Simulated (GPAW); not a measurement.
# Bands by layer and vacuum level of monolayer TiSeS

How far below the vacuum do the levels of monolayer TiSeS lie, and where along the normal do they sit?

Program: GPAW 26.7.0. Level of theory: DFT, PBEsol, PAW datasets of GPAW, plane waves, scalar-relativistic. Results are calculated unless marked as measured.

## Step 1: Starting point

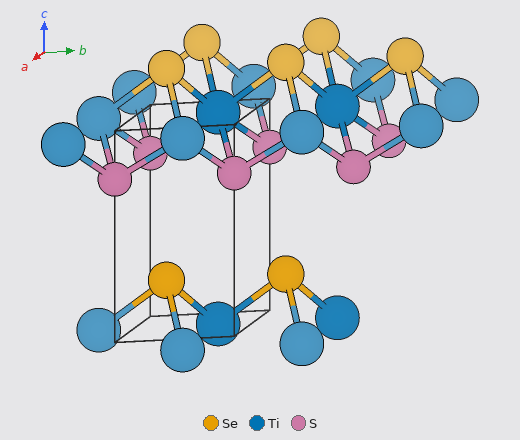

The cell as given, slightly off an axis (selenium orange, titanium blue, sulfur pink). 1×2×1 cells are drawn. Some periodic images of atoms are drawn too.

As a file:

```xyz
3
Lattice="3.4883 0.0000 0.0000 -1.7441 3.0209 0.0000 0.0000 0.0000 6.1819" Properties=species:S:1:pos:R:3 pbc="T T T"
Se    1.7441    1.0070    1.5035
Ti    0.0000    2.0140    6.0952
S     0.0000    0.0000    4.7651
```

## Step 2: The crystal that the slab is cut from

The crystal itself, as given and without relaxation, is the reference for what the surface changes.

run.py reads:

```python
import json
import numpy as np
from ase import Atoms
from ase.parallel import paropen
from gpaw import GPAW, PW, FermiDirac, Mixer, MixerDif, setup_paths

setup_paths.insert(0, '.')
atoms = Atoms(['Se', 'Ti', 'S'],
              cell=[[3.488268, 0.0, 0.0], [-1.744134, 3.020929, 0.0], [0.0, 0.0, 6.181894]],
              scaled_positions=[[0.666667, 0.333333, 0.243211], [0.333333, 0.666667, 0.985977], [0.0, 0.0, 0.770814]],
              pbc=(True, True, True))
params = dict(mode=PW(420),
              xc='PBEsol',
              kpts={'size': (6, 6, 4), 'gamma': True},
              occupations=FermiDirac(0.05),
              nbands=-4,
              maxiter=200,
              txt='gs.txt')
atoms.calc = calc = GPAW(**params)
atoms.get_potential_energy()
ef = calc.get_fermi_level()
nk, ns = len(calc.get_ibz_k_points()), calc.get_number_of_spins()
out = dict(free=atoms.get_potential_energy(force_consistent=True), ef=ef, nel=calc.get_number_of_electrons(), cell=atoms.cell[:], frac=atoms.get_scaled_positions(wrap=False),
           eig=[[calc.get_eigenvalues(k, s) for k in range(nk)] for s in range(ns)], forces=atoms.get_forces(apply_constraint=False))
with paropen('out.json', 'w') as f:
    json.dump(out, f, default=lambda a: a.tolist())
```

Run with:

```bash
> gpaw-setup -f PBEsol Se > setup.log
> gpaw-setup -f PBEsol Ti > setup.log
> gpaw-setup -f PBEsol S > setup.log
> OMP_NUM_THREADS=1 mpirun -n 4 gpaw python run.py > run.log
```

Numbers of over 12 decimals in the logs are rounded to 6 here.

The program printed:

```text
__  _  _
 | _ |_)|_||  |
 |__||  | ||/\| - 26.7.0

units:  Angstrom and eV
cores:  4
OpenMP: True

Versions:

Paths:

Git-hashes:

OMP_NUM_THREADS: 1

Environment variables:
  GPAW_CPUPY:          False
  GPAW_DEBUG:          False
  GPAW_MPI_BACKEND:    cgpaw
  GPAW_MPI_OPTIONS:    None
  GPAW_NO_C_EXTENSION: False
  GPAW_NO_GPU_MPI:     False
  GPAW_TRACE:          False
  GPAW_USE_GPUS:       False

Input parameters:
  mode=PW(ecut=420.0),
  kpts=MonkhorstPack(size=(6, 6, 4), gamma=True),
  maxiter=200,
  nbands=-4,
  occupations=Occupations(name='fermi-dirac', width=0.05, fixmagmom=False),
  xc=XC(name='PBEsol')

Diagonalizing LCAO Hamiltonian
Converting LCAO to pw mode

         Ti

       S

            Se

Atoms  # Å, Bohr magnetons
|   | symbol |         x |        y |        z |    initial magnetic moments |
|---|--------|-----------|----------|----------|-----------------------------|
| 0 |     Se |  1.744136 | 1.006975 | 1.503505 | ( 0.0000,  0.0000,  0.0000) |
| 1 |     Ti | -0.000002 | 2.013954 | 6.095205 | ( 0.0000,  0.0000,  0.0000) |
| 2 |      S |  0.000000 | 0.000000 | 4.765090 | ( 0.0000,  0.0000,  0.0000) |

Unit cell  # Å
| periodic |         x |        y |        z |  lengths |     angles |
|----------|-----------|----------|----------|----------|------------|
|      yes |  3.488268 | 0.000000 | 0.000000 | 3.488268 |  90.000000 |
|      yes | -1.744134 | 3.020929 | 0.000000 | 3.488268 |  90.000000 |
|      yes |  0.000000 | 0.000000 | 6.181894 | 6.181894 | 119.999998 |

Number of symmetries: 1
Symmetry operations  # r_c * U_cc + t_c -> r_c
|   | kind |            matrix            |
|---|------|------------------------------|
| 0 |  E   |  1, 0, 0,  0, 1, 0,  0, 0, 1 |

BZ-sampling:
  Number of BZ points: 144
  Number of IBZ points: 76

  Monkhorst-Pack size: [6, 6, 4]
  Monkhorst-Pack shift: [0.083333, 0.083333, 0.125]

K-points  # in reciprocal-cell coordinates
|     |                                coordinates |     weight |
|-----|--------------------------------------------|------------|
|   0 | (  0.00000000,   0.00000000,   0.00000000) | 0.00694444 |
|   1 | (  0.00000000,   0.00000000,   0.25000000) | 0.01388889 |
|   2 | (  0.00000000,   0.00000000,   0.50000000) | 0.00694444 |
|   3 | (  0.00000000,   0.16666667,  -0.25000000) | 0.01388889 |
|   4 | (  0.00000000,   0.16666667,   0.00000000) | 0.01388889 |
|   5 | (  0.00000000,   0.16666667,   0.25000000) | 0.01388889 |
|   6 | (  0.00000000,   0.16666667,   0.50000000) | 0.01388889 |
|   7 | (  0.00000000,   0.33333333,  -0.25000000) | 0.01388889 |
|   8 | (  0.00000000,   0.33333333,   0.00000000) | 0.01388889 |
|   9 | (  0.00000000,   0.33333333,   0.25000000) | 0.01388889 |
| ... |                                            |            |
|  75 | (  0.50000000,   0.50000000,   0.50000000) | 0.00694444 |

Plane wave coefficients: 1287
Cutoff: 420.0 eV

Spin-components: 1 (collinear spins)
Bands:           16
Projectors:      16
Spin-degeneracy: 2
Datatype:        complex128

  Storage: CPU
  Wave functions: 25_039_872 bytes (6_259_968 per core)
  Projectors: 43_819_776 bytes (10_954_944 per core)

Parallelization:
  kpt:    4
  domain: 1
  band:   1

Density:
  Valence electrons: 24.0
  Components: 1
  Grid points: [18 18 30]
  Charge: 0.0  # |e|

Potential:
  Grid points: [18 18 30]

species:
  Se:
    name:    Selenium
    Z:       34.0
    valence: 6
    core:    28
    charge:  0.0  # [|e|]
    compensation charges:
      type: gauss
      rc: 0.27  # [Å]
      lmax: 2
    cutoffs:
      filter: 1.77  # [Å]
      core: 2.67  # [Å]
    projectors
    | kind |    occ | energy [eV] | rcut [Å] |
    |------|--------|-------------|----------|
    |   4s |  2.000 |     -17.281 |    0.847 |
    |   4p |  4.000 |      -6.511 |    1.005 |
    |    s |        |       9.930 |    0.847 |
    |    p |        |      20.700 |    1.005 |
    |    d |        |       0.000 |    0.847 |

    Using partial waves for Se as LCAO basis

  Ti:
    name:    Titanium
    Z:       22.0
    valence: 12
    core:    10
    charge:  0.0  # [|e|]
    compensation charges:
      type: gauss
      rc: 0.38  # [Å]
      lmax: 2
    cutoffs:
      filter: 2.23  # [Å]
      core: 1.02  # [Å]
    projectors
    | kind |    occ | energy [eV] | rcut [Å] |
    |------|--------|-------------|----------|
    |   3s |  2.000 |     -62.441 |    1.270 |
    |   4s |  2.000 |      -4.477 |    1.270 |
    |   3p |  6.000 |     -38.776 |    1.058 |
    |   4p |  0.000 |      -1.449 |    1.058 |
    |   3d |  2.000 |      -4.275 |    1.058 |
    |    d |        |      22.937 |    1.058 |

    Using partial waves for Ti as LCAO basis

  S:
    name:    Sulfur
    Z:       16.0
    valence: 6
    core:    10
    charge:  0.0  # [|e|]
    compensation charges:
      type: gauss
      rc: 0.24  # [Å]
      lmax: 2
    cutoffs:
      filter: 1.77  # [Å]
      core: 1.66  # [Å]
    projectors
    | kind |    occ | energy [eV] | rcut [Å] |
    |------|--------|-------------|----------|
    |   3s |  2.000 |     -17.192 |    0.974 |
    |   3p |  4.000 |      -6.978 |    0.979 |
    |    s |        |      10.020 |    0.974 |
    |    p |        |      20.234 |    0.979 |
    |    d |        |       0.000 |    0.900 |

    Using partial waves for S as LCAO basis

Reference energy: -100096.278583  # eV

eigensolver:
  PPCG
  Converge bands: occupied
  niter=2

density mixing:
  MSR1-Mixer
  Pratt-step length: 0.05
  Maximum mixing coefficient: 0.75
  Old densities: 10
  SVD Regularization: 0.005
  Good broyden scale: 1.0
  Trust region scale: 1.0
  Backstep threshold: 4.0
  History deletion threshold: 6.0
  Fourier metric: weight=20.0, sigma=0.015

occupation numbers:
  Fermi-Dirac:
    width: 0.0500  # eV

poisson solver:
  ecut: 3360.0  # eV

xc functional:
  name: PBEsol with 2 nearest neighbor stencil

Initialization done in: 1.235 s

convergence criteria:
- Maximum [total energy] change in last 3 cyles: 0.0005 eV / valence electron
- Maximum integral of absolute [dens]ity change: 0.0001 electrons / valence electron
- Maximum integral of absolute [eigenst]ate change: 4e-08 eV^2 / valence electron
maximum number of iterations: 200

SCF iterations
|iter     |     time |      energy | eigst |  dens |
|---------|----------|-------------|-------|-------|
|iter:   1|       0s |  -19.597772 | +0.03 |       |
|iter:   2|       1s |  -19.411298 | -1.73 | -1.09 |
|iter:   3|       2s |  -19.010058 | -1.09 | -1.16 |
|iter:   4|       2s |  -19.001622 | -1.97 | -1.53 |
|iter:   5|       3s |  -19.005234c| -2.59 | -1.79 |
|iter:   6|       4s |  -19.002088c| -3.09 | -2.19 |
|iter:   7|       5s |  -19.002146c| -3.99 | -3.00 |
|iter:   8|       5s |  -19.002099c| -4.64 | -3.19 |
|iter:   9|       6s |  -19.002099c| -6.02 | -3.60 |
|iter:  10|       7s |  -19.002100c| -7.04 | -4.34c|
|iter:  11|       8s |  -19.002100c| -7.87c| -4.78c|

Converged in 11 steps
SCF loop duration: 8.487 s (0.772 s/step)
Energy contributions relative to reference atoms: (reference = -100096.278583)

Energy contributions:
  Kinetic:          18.248092
  Coulomb:         -20.637578
  Zero:              0.050538
  External:          0.000000
  Xc:              -16.658348
  Entropy:          -0.009606
  Spinorbit:         0.000000
  ----------------------------
  Free energy:     -19.006903
  Extrapolated:    -19.002100

dipole moment: (-5.729710, -9.606529, 17.727721)  # |e|*Ang

Fermi level: 5.405
Eigenvalues  # (at kpt = [0.000, 0.000, 0.000])
| band index |      eig [eV] | occ [0-2] |
|------------|---------------|-----------|
|          0 |       -52.060 |     2.000 |
|        ... |               |           |
|          2 |       -28.381 |     2.000 |
|          3 |       -28.381 |     2.000 |
|          4 |        -8.441 |     2.000 |
|          5 |        -7.074 |     2.000 |
|          6 |         0.213 |     2.000 |
|          7 |         2.585 |     2.000 |
|          8 |         2.585 |     2.000 |
|          9 |         4.879 |     2.000 |
|         10 |         5.656 |     0.013 |
|         11 |         5.656 |     0.013 |
|         12 |         5.758 |     0.002 |
|         13 |         5.758 |     0.002 |
|         14 |         6.248 |     0.000 |
|         15 |         8.860 |     0.000 |

No gap
No difference between direct/indirect transitions

Forces  # eV/Ang
|        x |        y |        z |
|----------|----------|----------|
| -0.00001 |  0.00003 |  0.12282 |  # Se   0
|  0.00001 | -0.00002 | -0.15306 |  # Ti   1
| -0.00001 | -0.00001 |  0.02999 |  # S    2

Force computation time: 0.052  # s
```

Run time: 12 s. Hardware: 4 MPI ranks of Arm Neoverse V1, shared host; 46 s of CPU time.

Numbers from this step:

```yaml
free_energy: -19.01 eV
fermi_energy: 5.405 eV
```

(Part 1 of 4 ends here.)

[Logs are printed without paths, hosts, clocks, repeated set-up lines and the standing remarks that a program may print on its own settings, such as how far it seeks lower states.]

[Hosts, paths, dates, database ids (printed as entryN), source tags and the programs' standing remarks are cut or masked in the printed files.]

[Maps of the electrostatic potential energy from the unnamed code leave out the sawtooth potential of an applied field or a dipole correction, so their vacuum need not be flat; work functions include it.]
